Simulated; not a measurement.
## Run report: W$_{3}$S, single-point calculation

System: W$_{3}$S (slab, 4 atoms in the cell).
Method: DFT, PBE, plane waves, PAW, PAW set soft_1, no spin polarisation.

The structure derives from an entry of the Crystallography Open Database. Figures and captions count atoms from 1; the log counts them from 0 in places.

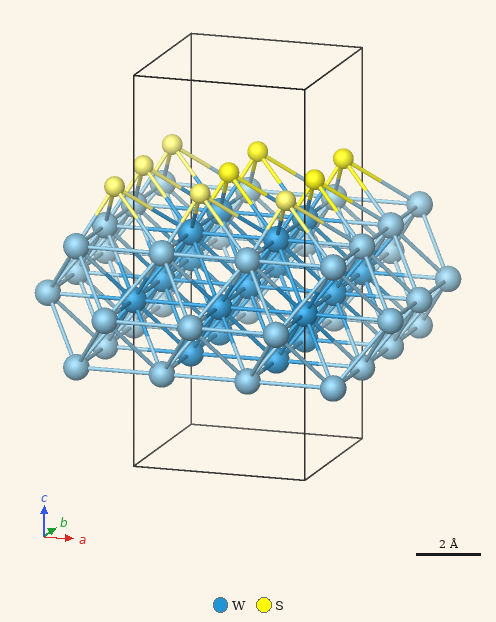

Fig. 1: The structure (ball-and-stick view of the 2 × 2 repeat of the cell, with the vacuum cut short, seen slightly off an axis; neighbours outside the cell are drawn fainter). An atom can appear more than once, as a periodic image.

Key numbers

| quantity | value |
| --- | --- |
| outcome | converged |
| electrons treated | 48 |
| free energy | −32056.6564 eV |
| Fermi energy | 4.971 eV |
| gap on the k-point mesh | none (metallic) |
| largest force (length of the vector) | 0.798 eV/Å |
| hardware | 1 thread of Arm Neoverse V2, 24 GiB of memory available, shared host |
| wall time | 25 s |
| peak memory | 0.45 GiB |

Settings chosen away from the usual ones: kpoints.mp_grid.grid set to [14, 14, 1] (from [9, 9, 1]); scf.lower_state_search set to light. Spin–orbit coupling is left out, which matters for W.

The input
```yaml
crystal:
  lattice:
    - [2.8547213223, 0.0, 0.0]
    - [0.0, 2.8547213223, 0.0]
    - [0.0, 0.0, 19.4446428902]
  atoms:
    - { symbol: W, position: [0.5, 0.5, 0.2057121863] }
    - { symbol: W, position: [0.0, 0.0, 0.3071173012] }
    - { symbol: W, position: [0.5, 0.5, 0.4085774645] }
    - { symbol: S, position: [0.8333333333, 0.8333333333, 0.5009120351] }
basis:
  ecutwfc: 420
kpoints:
  mp_grid: { grid: [14, 14, 1] }
hamiltonian:
  xc: pbe
  pseudopotentials: { kind: paw, paw: { folder: soft_1 } }
scf:
  occupations: { method: gaussian, width: 0.1 }
  lower_state_search: light
output:
  forces: true
  eigenvalues: true
efield:
  axis: 3
  dipole_correction: true
  ramp_width: 0.04
```

Run as:
```bash
dft run input.yaml --threads 1 --pin off --max-ram 3072MiB --backend cpu --events-out ev --progress --plain --runs-dir out
```

Output
```
Engine: dft, aarch64-unknown-linux-gnu
Pseudopotentials: kind: paw
Pseudopotential: W, paw, valence charge 14, recommended cutoff 420 eV (normal), [file]
Pseudopotential: S, paw, valence charge 6, recommended cutoff 420 eV (normal), [file]
Functional definition: PBE
  parameter kappa = 0.804
  parameter beta = 0.06672455060314922
  exchange = pbe_x(kappa = kappa, mu = beta*pi^2/3)
  correlation = pbe_c(beta = beta)
Crystal: 4 atoms, lattice volume = 158.463 Å³
Basis set: ecut = 420 eV, 3117 PW (Γ), exchange–correlation on 40×40×270 points (8 copies of the dense FFT grid, shifted against one another)
Bands: 29, of which v1, the nominal top of the filled ones, is band 24 counted from 1 (23 counted from 0)
Symmetry: 2 space group operations
Space group: Cm (ITA 8), of the structure as read, at distance tolerance 5.4e-5 Å
k-points: 57 of 196 (time reversal used)
Non-local potential: W, projectors of the file, l = 0: 3, l = 1: 2, l = 2: 2, l = 3: 1
Non-local potential: S, projectors of the file, l = 0: 2, l = 1: 2, l = 2: 1
PAW form: soft (Blöchl's): semilocal exchange-correlation on the pseudo side does not see the compensation charge
PAW one-centre angular grid: W, 590 points (default); XC on 64 Gauss nodes
PAW one-centre angular grid: S, 110 points (default); XC on 64 Gauss nodes
Initial density: superposition of atomic densities (neutral atoms: chi_scale 0, normalization atom)
Initial wavefunctions: pseudopotential atomic-orbital guess
Functional: x = pbe(κ = 0.804, μ = 0.2195149727645171), c = pbe(β = 0.06672455060314922)
SCF iter   1: F=—  HF=-32059.015666 eV  |F-HF|=—  |Δ(HF+E_count)|=         —  Δρ=4.44e-2  dr2=2.43e1  ethr=3.10e-3  p=0.000 e·Å  D=5.05e-7 V/Å  ΔV_dip=-0.00 eV  dr2_dipole=2.23e-1  V_vac-E_F(+/−)=6.83/6.83 eV  ⟨swp⟩=7.9  Hψ=8919  notcnv=0
efield: sawtooth ramp at fractional position 0.8333 (placed from the atoms, in the widest stretch of the axis that holds none; the zero of the levels goes with the place), width 0.0400; the density the first Hamiltonian is built on has a dipole p = 0.000 e·Å; the dipole correction subtracts the counter field D = 5.05e-7 V/Å, which shifts the + side's vacuum level by -0.00 eV against the − side's; the planar-averaged density in the ramp window peaks in size at 9.6e-7 e/Å³
preconditioner: auto → LDOS  [metal: Δε(μ)=0.028 eV  Ē_g=5.629 eV  σ=0.100 eV  W_gap=0.16  n_scr=24 (ndim 8)  ℏωp=14.5 eV  f_vac=0.513  D(μ)=2.97/eV (n_scr^D=10)  β→1.0]
SCF iter   2: F=—  HF=-32058.874751 eV  |F-HF|=—  |Δ(HF+E_count)|=   1.41e-1  Δρ=4.60e-2  dr2=5.33e1  ethr=3.10e-3  p=0.158 e·Å  D=1.80e-1 V/Å  ΔV_dip=-3.50 eV  dr2_dipole=1.98e1  V_vac-E_F(+/−)=1.18/4.68 eV  ⟨swp⟩=4.9  Hψ=4911  notcnv=0  defer=22  recentre
SCF iter   3: F=—  HF=-32056.871474 eV  |F-HF|=—  |Δ(HF+E_count)|=    2.00e0  Δρ=1.57e-2  dr2=2.86e0  ethr=3.10e-3  p=0.032 e·Å  D=3.60e-2 V/Å  ΔV_dip=-0.70 eV  dr2_dipole=2.68e-2  V_vac-E_F(+/−)=5.05/5.75 eV  ⟨swp⟩=4.7  Hψ=4718  notcnv=0  defer=9
SCF iter   4: F=—  HF=-32056.661259 eV  |F-HF|=—  |Δ(HF+E_count)|=   2.10e-1  Δρ=4.63e-3  dr2=1.99e-1  ethr=3.10e-3  p=0.025 e·Å  D=2.81e-2 V/Å  ΔV_dip=-0.55 eV  dr2_dipole=8.57e-2  V_vac-E_F(+/−)=4.21/4.76 eV  ⟨swp⟩=2.1  Hψ=2396  notcnv=0  defer=17
SCF iter   5: F=—  HF=-32056.657773 eV  |F-HF|=—  |Δ(HF+E_count)|=   3.49e-3  Δρ=1.92e-3  dr2=5.37e-2  ethr=4.15e-4  p=0.015 e·Å  D=1.68e-2 V/Å  ΔV_dip=-0.33 eV  dr2_dipole=1.98e-2  V_vac-E_F(+/−)=4.39/4.71 eV  ⟨swp⟩=2.1  Hψ=2107  notcnv=0  defer=17
SCF iter   6: F=—  HF=-32056.656167 eV  |F-HF|=—  |Δ(HF+E_count)|=   1.61e-3  Δρ=6.01e-4  dr2=2.72e-3  ethr=1.12e-4  p=0.008 e·Å  D=9.11e-3 V/Å  ΔV_dip=-0.18 eV  dr2_dipole=1.86e-3  V_vac-E_F(+/−)=4.52/4.69 eV  ⟨swp⟩=1.2  Hψ=1685  notcnv=0  defer=17
SCF iter   7: F=—  HF=-32056.656435 eV  |F-HF|=—  |Δ(HF+E_count)|=   2.68e-4  Δρ=2.94e-4  dr2=9.30e-4  ethr=5.67e-6  p=0.003 e·Å  D=3.41e-3 V/Å  ΔV_dip=-0.07 eV  dr2_dipole=2.90e-5  V_vac-E_F(+/−)=4.59/4.65 eV  ⟨swp⟩=2.4  Hψ=2491  notcnv=0  defer=17
SCF iter   8: F=—  HF=-32056.656386 eV  |F-HF|=—  |Δ(HF+E_count)|=   4.91e-5  Δρ=9.93e-5  dr2=5.73e-5  ethr=1.94e-6  p=0.003 e·Å  D=3.11e-3 V/Å  ΔV_dip=-0.06 eV  dr2_dipole=2.86e-8  V_vac-E_F(+/−)=4.57/4.63 eV  ⟨swp⟩=2.1  Hψ=2172  notcnv=0  defer=17
SCF iter   9: F=—  HF=-32056.656361 eV  |F-HF|=—  |Δ(HF+E_count)|=   2.53e-5  Δρ=4.29e-5  dr2=8.00e-6  ethr=1.19e-7  p=0.002 e·Å  D=2.47e-3 V/Å  ΔV_dip=-0.05 eV  dr2_dipole=5.54e-7  V_vac-E_F(+/−)=4.57/4.62 eV  ⟨swp⟩=2.1  Hψ=2333  notcnv=0  defer=17
SCF iter  10: F=—  HF=-32056.656362 eV  |F-HF|=—  |Δ(HF+E_count)|=   1.24e-6  Δρ=1.83e-5  dr2=1.56e-6  ethr=1.67e-8  p=0.002 e·Å  D=2.42e-3 V/Å  ΔV_dip=-0.05 eV  dr2_dipole=8.08e-9  V_vac-E_F(+/−)=4.57/4.62 eV  ⟨swp⟩=2.1  Hψ=2360  notcnv=0  defer=17
SCF iter  11: F=—  HF=-32056.656362 eV  |F-HF|=—  |Δ(HF+E_count)|=   1.48e-7  Δρ=5.53e-6  dr2=1.51e-7  ethr=3.25e-9  p=0.002 e·Å  D=2.28e-3 V/Å  ΔV_dip=-0.04 eV  dr2_dipole=2.27e-10  V_vac-E_F(+/−)=4.57/4.61 eV  ⟨swp⟩=2.5  Hψ=2655  notcnv=0  defer=17
SCF iter  12: F=-32056.656362 eV  HF=-32056.656362 eV  |F-HF|=1.36e-8  |Δ(HF+E_count)|=   4.26e-8  Δρ=2.43e-6  dr2=2.89e-8  ethr=2.08e-10  p=0.002 e·Å  D=2.24e-3 V/Å  ΔV_dip=-0.04 eV  dr2_dipole=2.20e-9  V_vac-E_F(+/−)=4.57/4.61 eV  ⟨swp⟩=9.5  Hψ=8057  notcnv=0
SCF 1 converged in 12 iterations: F = -32056.656362 eV  dr2 = 2.89e-8
  greatest PAW one-centre occupation: 0.999 electrons in one spin orbital (limit 2), on the W atom at site 1 (counted from 0), in its partial waves of l = 0
```

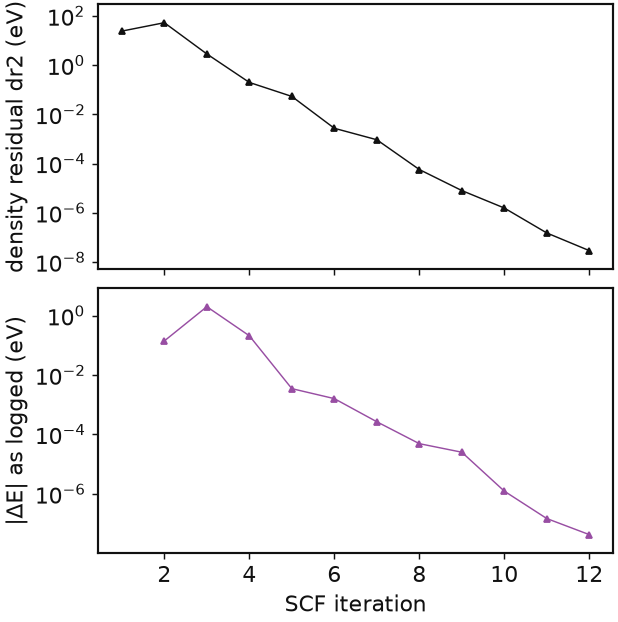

Fig. 2: Convergence of the self-consistent field: density residual dr2 and size of the energy change against the SCF iteration. The residual comes down, with one marked jump up, by a factor of about 2, at step 2.

```
SCF converged after 12 iterations
Free energy (F): -32056.656362 eV
Harris-Foulkes:  -32056.656362 eV  (|F-HF|=1.36e-8)
Internal energy: -32056.636962 eV  (E = F + TS)
E sigma→0 (E₀):  -32056.646662 eV
Entropy (-TS):   -0.019400 eV (-4.850 meV/atom)
Fermi energy:    4.970775 eV
Dipole field:    D = 0.002313 V/Å  (p = 0.002026 e·Å, saw-weighted, corrected)
Work function:   Φ+ = 4.5690 eV   Φ− = 4.6140 eV
Levels:          The Fermi level and band energies are counted from a zero that moves with the ramp; work functions are not
--- Per-component energies (eV) ---
  E_band       = -983.922415
  E_kinetic    = 1366.969973
  E_local      = -36313.039823  (includes V_loc(G=0)·N_el)
  E_nonlocal   = -39.774482
  E_hartree    = 17635.153997
  E_xc         = -888.034595
  E_vxc        = -771.480919  (∫ρ·V_xc dr)
  E_paw        = -26341.980659  (= ΣΔE_a)
  E_vpaw       = -496.938011  (= ΣTr[D̂ρ^β])
  E_aug_tail   = 0.000464  (compensation charges beyond the density's cutoff)
  E_efield     = 0.000002  (sawtooth field / dipole correction)
  E_vefield    = 0.047401  (∫n·V_field dr)
  E_ewald      = 12524.068161
  E_smearing   = -0.019400  (= −TS)
  E_closure    = 0.000000  (closes the sum)
  Σ components = -32056.656362   (vs F -32056.656362, Δ=0.00e0)
--- Forces (eV/Å), atoms counted from 1 ---
  atom   1  W     -0.04824128    -0.04824128    -0.06402212
  atom   2  W     -0.25870706    -0.25870706     0.33653003
  atom   3  W     -0.25731304    -0.25731304    -0.25073706
  atom   4  S      0.56427144     0.56427144    -0.02182133
  max |Σ_I F_I| component: 5.05e-5 eV/Å
--- Band table (eV; the first three rows and the last of 57) ---
  k-point 0: bands = ["-69.1531", "-68.8565", "-68.5642", "-33.6479", "-33.2941", "-33.1130", "-33.0812", "-32.7459", "-32.7458", "-32.6091", "-32.4377", "-32.4330", "-10.3350", "-3.2398", "-1.6295", "-0.4228", "0.4136", "1.5623", "1.6038", "3.4126", "3.7527", "4.3486", "4.5416", "5.0334", "5.4663", "5.9285", "6.4878", "6.7082", "7.3203"]
  k-point 1: bands = ["-69.1512", "-68.8545", "-68.5629", "-33.6412", "-33.3004", "-33.1318", "-33.0869", "-32.7908", "-32.7414", "-32.5928", "-32.4635", "-32.4354", "-10.2714", "-3.1071", "-1.5216", "-0.3040", "0.4982", "1.5020", "1.7134", "3.3266", "3.6263", "4.1786", "4.5440", "5.0064", "5.4417", "5.8957", "6.3730", "6.7222", "7.2510"]
  k-point 2: bands = ["-69.1459", "-68.8489", "-68.5591", "-33.6240", "-33.3300", "-33.1942", "-33.0807", "-32.8904", "-32.7290", "-32.5755", "-32.5363", "-32.4368", "-10.0867", "-2.7311", "-1.2357", "-0.0143", "0.6699", "1.4174", "1.9108", "2.8413", "3.6147", "3.9325", "4.6316", "5.0037", "5.3721", "5.5939", "6.1871", "6.6109", "7.1708"]
  k-point 56: bands = ["-69.0796", "-68.7819", "-68.5018", "-33.7051", "-33.6616", "-33.3721", "-33.3152", "-33.3149", "-33.0596", "-32.9010", "-32.8948", "-32.7148", "-7.1621", "-1.2712", "-1.1590", "-0.1716", "0.2209", "0.9334", "1.3311", "1.3414", "2.9168", "3.7499", "4.5984", "5.4801", "7.1956", "7.3601", "8.0419", "8.6356", "9.3826"]
```

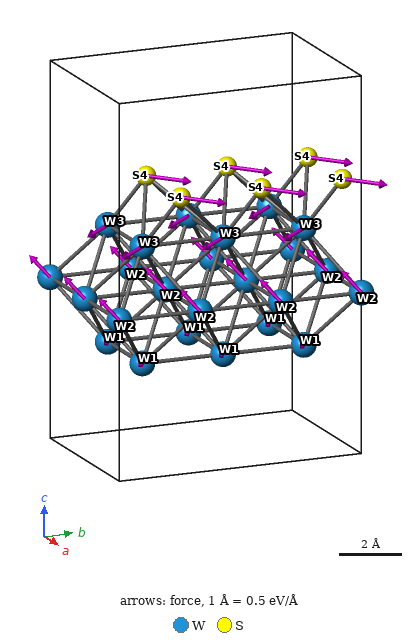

Fig. 3: Forces on the atoms as pink arrows (ball-and-stick view of the 2 × 3 repeat of the cell, with the vacuum cut short, seen slightly off an axis; atoms are numbered from 1 in the order of the input). The largest act on S4 (0.80 eV/Å); W2 (0.50 eV/Å); W3 (0.44 eV/Å). The geometry is not a stationary point of this energy.

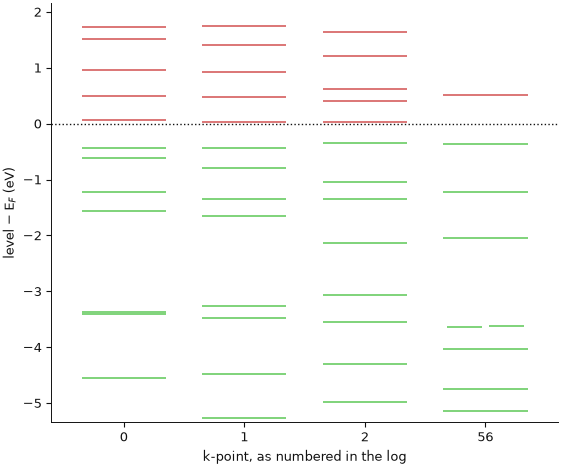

Fig. 4: Kohn–Sham levels near the Fermi level (dotted) at the few k-points that the log prints; levels within 0.02 eV of each other stand side by side. The system is metallic on the full mesh.
